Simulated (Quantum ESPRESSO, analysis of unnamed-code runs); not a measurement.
## In2Ge2O7 (C2/m):F_O (0), modes by finite differences (Quantum ESPRESSO)

Aim: the highest vibrational modes at F_O in In2Ge2O7 (C2/m), charge 0, from forces under small displacements. Model: a cell of 44 host atoms with 1 O taken out and 1 F put in.

Program: Quantum ESPRESSO 7.5. Level of theory: Quantum ESPRESSO plane-wave DFT, LDA, GBRV 1.5 LDA potentials; relaxation and finite-displacement force constants of a defect supercell. Results are calculated unless marked as measured.

### 1. Set-up

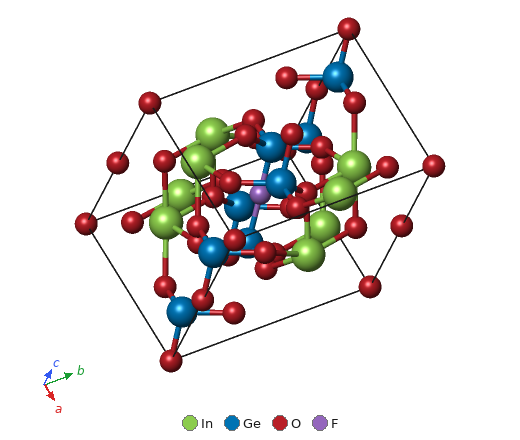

The starting structure, seen slightly off an axis (indium green, germanium blue, oxygen red, fluorine purple). Bonds to atoms that aren't drawn are left out. Some periodic images of atoms are drawn too.

The cell holds 44 atoms: 8 In, 8 Ge, 27 O and 1 F. Cell: a = 10.023 Å, b = 7.359 Å, c = 10.938 Å, α = 62.9°, β = 50.5°, γ = 76.3°. It derives from In2Ge2O7. Nearest the centre at fractional (0.750, 0.750, 0.250): F35 at 0.03 Å, Ge15 at 1.70 Å, Ge11 at 1.74 Å, O39 at 2.71 Å, O43 at 2.73 Å, O25 at 2.75 Å, O32 at 2.75 Å, O17 at 2.76 Å.

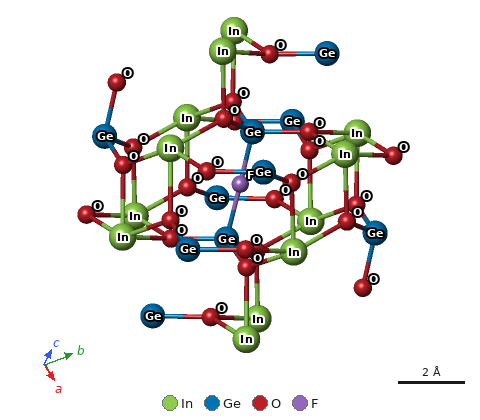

The atoms within 5 Å of the centre.

The host's cell was relaxed beforehand at this level; the supercell's shortest repeat is 7.4 Å, and it is sampled at the zone centre.

### 2. Relaxation

Harmonic modes want a structure without forces; the start is slightly displaced and has no symmetry.

Contents of pw.in:

```
&CONTROL
  calculation = 'relax'
  prefix = 'pwscf'
  outdir = './tmp'
  pseudo_dir = './pseudo'
  tprnfor = .true.
  disk_io = 'low'
  nstep = 90
  forc_conv_thr = 0.00047
  etot_conv_thr = 0.0001
/
&SYSTEM
  ibrav = 0
  A = 10.02313841
  nat = 44
  ntyp = 4
  ecutwfc = 45
  ecutrho = 360
  nbnd = 201
  occupations = 'smearing'
  smearing = 'fd'
  degauss = 0.00073499
  nspin = 2
  starting_magnetization(1) = 0.0385
  starting_magnetization(2) = 0.0357
  starting_magnetization(3) = 0.0833
  starting_magnetization(4) = 0.0714
  tot_magnetization = 1
  nosym = .true.
/
&ELECTRONS
  conv_thr = 4d-08
  electron_maxstep = 100
  mixing_beta = 0.3
/
&IONS
  ion_dynamics = 'bfgs'
/
ATOMIC_SPECIES
In   114.8180 in_lda_v1.4.uspp.F.UPF
Ge    72.6300 ge_lda_v1.4.uspp.F.UPF
O     15.9990 o_lda_v1.2.uspp.F.UPF
F     18.9984 f_lda_v1.4.uspp.F.UPF
CELL_PARAMETERS alat
  -0.1025210598    0.8716769812    0.4792375956
   0.5540696076    0.0000000000    0.4817226334
   0.6565906674    0.8716769812    0.0024850379
ATOMIC_POSITIONS alat
In     0.5547504925    0.6038384763    0.4808680924
In     0.8803601538    1.0396912889    0.4840060156
In     0.2218992685    1.0387434405    0.4797770779
In     0.5540469476    1.4785531355    0.4842455645
In     0.5542213356    0.2644485459    0.4843111156
In     0.8842328660    0.7029513012    0.4837914365
In     0.2276712278    0.7001385296    0.4816068130
In     0.5564654889    1.1371111912    0.4823709484
Ge     0.1100761445    0.4343101183    0.2878591126
Ge     0.4388046218    0.8742617266    0.2864296725
Ge     0.3341828069    0.8726148586    0.7623779660
Ge     0.6619707281    1.3072414788    0.7684070837
Ge     0.4410018882    0.4345425754    0.1963898679
Ge     0.7726795470    0.8699031098    0.1969249485
Ge     0.6675306227    0.8724089589    0.6794697694
Ge     0.9995345125    1.3048994723    0.6782699124
O      0.6905679984    0.7262711592    0.5819488796
O      1.0217066734    1.1612716651    0.5844166189
O      0.3639049212    1.1634110860    0.5856338929
O      0.6898489528    1.5957026059    0.5841710679
O      0.4185281855    0.7236541771    0.3788020203
O      0.7445424126    1.1598133701    0.3804933848
O      0.6438961126    1.1618754919    0.8588834444
O      0.9702442815    1.5969585921    0.8622225296
O      0.4180241170    0.1458931846    0.3789382442
O      0.7466553836    0.5826935959    0.3778034295
O      0.0861845155    0.5822670517    0.3763429484
O      0.4165115884    1.0179786068    0.3782584793
O      0.1374487453    0.1469061346    0.1022413616
O      0.4652424768    0.5839571030    0.1030492708
O      0.3597782312    0.5842591225    0.5815878716
O      0.6913719538    1.0159635777    0.5838253661
O      0.2767469598    0.4324954262    0.2393504769
O      0.6046244416    0.8732146174    0.2421885470
F      0.5046733221    0.8689818568    0.7209553044
O      0.8314930011    1.3072833245    0.7226929532
O      0.5259231913    0.4372294708    0.3515086255
O      0.8552255430    0.8734838523    0.3553472889
O      0.1957971826    0.8710595000    0.3496657292
O      0.5266205298    1.3069141078    0.3540899012
O      0.5806279077    0.4373651119    0.6142567140
O      0.9060162505    0.8701929857    0.6144154398
O      0.2537155122    0.8709081280    0.6122465380
O      0.5819907421    1.3089043076    0.6143898488
K_POINTS gamma
```

The run is started by

```bash
OMP_NUM_THREADS=1 mpirun -n 4 pw.x -in pw.in > pw.out
```

The log of the run:

```text
[shortened: banners, details of potentials and solvers, and blank lines are left out]
     gamma-point specific algorithms are used
     one sub-group per band group will be used
     scalapack distributed-memory algorithm (size of sub-group:  2*  2 procs)
     bravais-lattice index     =            0
     lattice parameter (alat)  =      18.9410  a.u.
     unit-cell volume          =    3730.7009 (a.u.)^3
     number of atoms/cell      =           44
     number of atomic types    =            4
     number of electrons       =       385.00 (up: 193.00, down: 192.00)
     number of Kohn-Sham states=          201
     kinetic-energy cutoff     =      45.0000  Ry
     charge density cutoff     =     360.0000  Ry
     scf convergence threshold =      4.0E-08
     mixing beta               =       0.3000
     number of iterations used =            8  plain     mixing
     energy convergence thresh.=      1.0E-04
     force convergence thresh. =      4.7E-04
     Exchange-correlation=  SLA  PZ   NOGX NOGC
                           (   1   1   0   0   0   0   0)
     nstep                     =           90
     crystal axes: (cart. coord. in units of alat)
               a(1) = (  -0.102521   0.871677   0.479238 )
               a(2) = (   0.554070   0.000000   0.481723 )
               a(3) = (   0.656591   0.871677   0.002485 )
     PseudoPot. # 1 for In read from file:
     in_lda_v1.4.uspp.F.UPF
     Pseudo is Ultrasoft + core correction, Zval = 13.0
[...]
PseudoPot. # 2 for Ge read from file:
     ge_lda_v1.4.uspp.F.UPF
     Pseudo is Ultrasoft + core correction, Zval = 14.0
[...]
PseudoPot. # 3 for O  read from file:
     o_lda_v1.2.uspp.F.UPF
     Pseudo is Ultrasoft + core correction, Zval =  6.0
[...]
PseudoPot. # 4 for F  read from file:
     f_lda_v1.4.uspp.F.UPF
     Pseudo is Ultrasoft, Zval =  7.0
     atomic species   valence    mass     pseudopotential
     In               13.00   114.81800     In( 1.00)
     Ge               14.00    72.63000     Ge( 1.00)
     O                 6.00    15.99900     O ( 1.00)
     F                 7.00    18.99840     F ( 1.00)
     Starting magnetic structure
     atomic species   magnetization
     In              0.038
     Ge              0.036
     O               0.083
     F               0.071
     No symmetry found
     site n.     atom                  positions (alat units)
         1        In     tau(   1) = (   0.5547505   0.6038385   0.4808681  )
         2        In     tau(   2) = (   0.8803602   1.0396913   0.4840060  )
         3        In     tau(   3) = (   0.2218993   1.0387434   0.4797771  )
         4        In     tau(   4) = (   0.5540469   1.4785531   0.4842456  )
[...]
number of k points=     1  Fermi-Dirac smearing, width (Ry)=  0.0007
                       cart. coord. in units 2pi/alat
        k(    1) = (   0.0000000   0.0000000   0.0000000), wk =   1.0000000
     Dense  grid:   215115 G-vectors     FFT dimensions: ( 120,  90, 125)
     Smooth grid:    76102 G-vectors     FFT dimensions: (  81,  60,  90)
     Generating pointlists ...
     new r_m :   0.0834 (alat units)  1.5797 (a.u.) for type    1
     new r_m :   0.0693 (alat units)  1.3133 (a.u.) for type    2
     new r_m :   0.0700 (alat units)  1.3266 (a.u.) for type    3
     new r_m :   0.0693 (alat units)  1.3133 (a.u.) for type    4
     starting charge     372.9943, renormalised to     385.0000
     Self-consistent Calculation
     iteration #  1     ecut=    45.00 Ry     beta= 0.30
     total energy              =   -3689.57061509 Ry
     estimated scf accuracy    <      15.08081786 Ry
     total magnetization       =     1.00 Bohr mag/cell
     absolute magnetization    =     2.17 Bohr mag/cell
     iteration #  2     ecut=    45.00 Ry     beta= 0.30
     total energy              =   -3690.92789908 Ry
     estimated scf accuracy    <       1.59216822 Ry
     total magnetization       =     1.00 Bohr mag/cell
[...]
[... 131 further cycles ...]
[...]
iteration #  5     ecut=    45.00 Ry     beta= 0.30
     total energy              =   -3691.23283198 Ry
     estimated scf accuracy    <          2.9E-09 Ry
     total magnetization       =     1.00 Bohr mag/cell
     absolute magnetization    =     1.02 Bohr mag/cell
     iteration #  6     ecut=    45.00 Ry     beta= 0.30
     Magnetic moment per site  (integrated on atomic sphere of radius R)
     atom   1 (R=0.083)  charge=  9.0036  magn=  0.0096
     atom   2 (R=0.083)  charge=  8.9996  magn=  0.0125
     atom   3 (R=0.083)  charge=  9.0045  magn=  0.0093
     atom   4 (R=0.083)  charge=  9.0035  magn=  0.0097
[...]
End of self-consistent calculation
 ------ SPIN UP ------------
          k = 0.0000 0.0000 0.0000 (  9502 PWs)   bands (ev):
   -17.2909 -16.9837 -16.9472 -16.9410 -16.9319 -16.9224 -16.8984 -16.7505
   -16.7421 -16.7407 -16.7364 -16.7350 -16.7310 -16.7293 -16.7272 -16.7233
   -16.6095 -16.5963 -16.4973 -16.4944 -16.4873 -16.4837 -16.4700 -16.4563
   -16.4493 -16.4464 -16.4432 -16.4407 -16.4376 -16.4369 -16.4346 -16.4315
[...]
12.6159
 ------ SPIN DOWN ----------
          k = 0.0000 0.0000 0.0000 (  9502 PWs)   bands (ev):
   -17.2812 -16.9753 -16.9395 -16.9333 -16.9243 -16.9147 -16.8922 -16.7443
   -16.7357 -16.7322 -16.7305 -16.7266 -16.7236 -16.7231 -16.7196 -16.7174
   -16.6042 -16.5911 -16.4916 -16.4886 -16.4816 -16.4779 -16.4648 -16.4510
   -16.4441 -16.4412 -16.4380 -16.4355 -16.4324 -16.4318 -16.4295 -16.4263
[...]
12.6418
     the spin up/dw Fermi energies are     8.9752    7.0919 ev
!    total energy              =   -3691.23283202 Ry
     estimated scf accuracy    <          3.3E-10 Ry
     smearing contrib. (-TS)   =      -0.00000000 Ry
     internal energy E=F+TS    =   -3691.23283202 Ry
     The total energy is F=E-TS. E is the sum of the following terms:
     one-electron contribution =   -1826.66674409 Ry
     hartree contribution      =    1225.45860437 Ry
     xc contribution           =    -963.02082364 Ry
     ewald contribution        =   -2127.00386866 Ry
     total magnetization       =     1.00 Bohr mag/cell
     absolute magnetization    =     1.02 Bohr mag/cell
     convergence has been achieved in   6 iterations
     Forces acting on atoms (cartesian axes, Ry/au):
     atom    1 type  1   force =    -0.00049438    0.00021707   -0.00003166
     atom    2 type  1   force =     0.00002800    0.00006729    0.00009580
     atom    3 type  1   force =    -0.00023087   -0.00026951    0.00001785
     atom    4 type  1   force =     0.00022839    0.00031011   -0.00002848
[...]
Total force =     0.001926     Total SCF correction =     0.000098
     Energy error            =      7.1E-06 Ry
     Gradient error          =      4.9E-04 Ry/Bohr
     number of scf cycles    =  18
     number of bfgs steps    =  17
     energy             old  =   -3691.2328249353 Ry
     energy             new  =   -3691.2328320183 Ry
     CASE: energy            _new < energy            _old
     new trust radius        =       0.0027169313 bohr
     new conv_thr            =       0.0000000004 Ry
ATOMIC_POSITIONS (alat)
In               0.5513555666        0.6032808083        0.4797802016
In               0.8821578387        1.0467870601        0.4831660508
In               0.2255931910        1.0431342494        0.4809138990
In               0.5563148822        1.4750034891        0.4844185652
[...]
Generating pointlists ...
     Self-consistent Calculation
     iteration #  1     ecut=    45.00 Ry     beta= 0.30
     total energy              =   -3691.23283796 Ry
     estimated scf accuracy    <       0.00000547 Ry
     total magnetization       =     1.00 Bohr mag/cell
     absolute magnetization    =     1.02 Bohr mag/cell
     iteration #  2     ecut=    45.00 Ry     beta= 0.30
     total energy              =   -3691.23283766 Ry
     estimated scf accuracy    <       0.00000155 Ry
     total magnetization       =     1.00 Bohr mag/cell
[...]
iteration #  5     ecut=    45.00 Ry     beta= 0.30
     total energy              =   -3691.23283778 Ry
     estimated scf accuracy    <          3.0E-09 Ry
     total magnetization       =     1.00 Bohr mag/cell
     absolute magnetization    =     1.02 Bohr mag/cell
     iteration #  6     ecut=    45.00 Ry     beta= 0.30
     Magnetic moment per site  (integrated on atomic sphere of radius R)
     atom   1 (R=0.083)  charge=  9.0036  magn=  0.0096
     atom   2 (R=0.083)  charge=  8.9996  magn=  0.0125
     atom   3 (R=0.083)  charge=  9.0045  magn=  0.0093
     atom   4 (R=0.083)  charge=  9.0035  magn=  0.0097
[...]
End of self-consistent calculation
 ------ SPIN UP ------------
          k = 0.0000 0.0000 0.0000 (  9502 PWs)   bands (ev):
   -17.2896 -16.9838 -16.9476 -16.9411 -16.9321 -16.9222 -16.8995 -16.7519
   -16.7433 -16.7408 -16.7378 -16.7349 -16.7315 -16.7309 -16.7273 -16.7247
   -16.6089 -16.5957 -16.4988 -16.4958 -16.4890 -16.4853 -16.4695 -16.4557
   -16.4489 -16.4459 -16.4426 -16.4405 -16.4373 -16.4365 -16.4343 -16.4310
[...]
12.6153
 ------ SPIN DOWN ----------
          k = 0.0000 0.0000 0.0000 (  9502 PWs)   bands (ev):
   -17.2799 -16.9754 -16.9399 -16.9334 -16.9245 -16.9145 -16.8933 -16.7457
   -16.7369 -16.7323 -16.7319 -16.7264 -16.7251 -16.7237 -16.7200 -16.7185
   -16.6036 -16.5905 -16.4932 -16.4900 -16.4833 -16.4795 -16.4644 -16.4504
   -16.4437 -16.4407 -16.4374 -16.4353 -16.4321 -16.4314 -16.4292 -16.4258
[...]
12.6412
     the spin up/dw Fermi energies are     8.9749    7.0917 ev
!    total energy              =   -3691.23283778 Ry
     estimated scf accuracy    <          3.0E-10 Ry
     smearing contrib. (-TS)   =      -0.00000000 Ry
     internal energy E=F+TS    =   -3691.23283778 Ry
     The total energy is F=E-TS. E is the sum of the following terms:
     one-electron contribution =   -1826.72484871 Ry
     hartree contribution      =    1225.48674025 Ry
     xc contribution           =    -963.02112137 Ry
     ewald contribution        =   -2126.97360796 Ry
     total magnetization       =     1.00 Bohr mag/cell
     absolute magnetization    =     1.02 Bohr mag/cell
     convergence has been achieved in   6 iterations
     Forces acting on atoms (cartesian axes, Ry/au):
     atom    1 type  1   force =    -0.00039355    0.00004890   -0.00004213
     atom    2 type  1   force =    -0.00012789    0.00033155   -0.00001113
     atom    3 type  1   force =    -0.00029732   -0.00016006   -0.00003176
     atom    4 type  1   force =     0.00039871    0.00018550    0.00005532
[...]
Total force =     0.001791     Total SCF correction =     0.000090
     Energy error            =      5.8E-06 Ry
     Gradient error          =      4.4E-04 Ry/Bohr
     bfgs converged in  19 scf cycles and  18 bfgs steps
     (criteria: energy <  1.0E-04 Ry, force <  4.7E-04 Ry/Bohr)
     End of BFGS Geometry Optimization
     Final energy             =   -3691.2328377846 Ry
Begin final coordinates
ATOMIC_POSITIONS (alat)
In               0.5513555666        0.6032808083        0.4797802016
In               0.8821578387        1.0467870601        0.4831660508
In               0.2255931910        1.0431342494        0.4809138990
In               0.5563148822        1.4750034891        0.4844185652
[...]
End final coordinates
   JOB DONE.
```

The job ended after 14 min (4 MPI ranks of Arm Neoverse V1, shared host; peak memory 1.4 GiB; 57 min of CPU time).

[end of part 1 of 2]

[Logs are printed without paths, hosts, clocks, repeated set-up lines and the standing remarks that a program may print on its own settings, such as how far it seeks lower states.]

[Hosts, paths, dates, database ids (printed as entryN), source tags and the programs' standing remarks are cut or masked in the printed files.]
